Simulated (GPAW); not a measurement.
# Which band structure is which?

CdS and CdTe in one structure type (F4̄3m), both calculated in GPAW with the LDA functional. They differ in one element alone, S and Te, which stand in one column of the periodic table. Each panel has its zero at its own valence-band top.

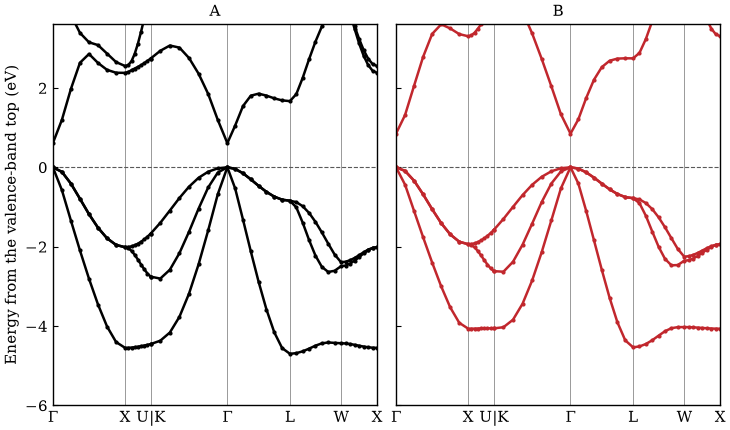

**Which panel shows which compound? The gap falls down the column in these runs.**

A is CdTe and B is CdS.

```
compound  a (Å)  gap on the path (eV)    kind  valence top  conduction bottom
     CdS   5.83                  0.85  direct            Γ                  Γ
    CdTe   6.41                  0.61  direct            Γ                  Γ
```

Both gaps are direct on this path. Spin–orbit coupling is left out, which matters most for the heaviest of them.

Measured cost of this study's runs, whether or not they are used above (GPAW, LDA, 2 atoms, cutoff 450 eV), all on 4 MPI ranks of Arm Neoverse V2, shared host:

| run | formula | k-mesh | wall time |
| --- | --- | --- | --- |
| SCF | CdS | 8×8×8 | 4.3 s |
| bands | CdS | – | 5.8 s |
| SCF | CdTe | 6×6×6 | 3.6 s |
| bands | CdTe | – | 7 s |

Each time is that of one step. Some steps read the files of earlier runs, which need not all be listed here.
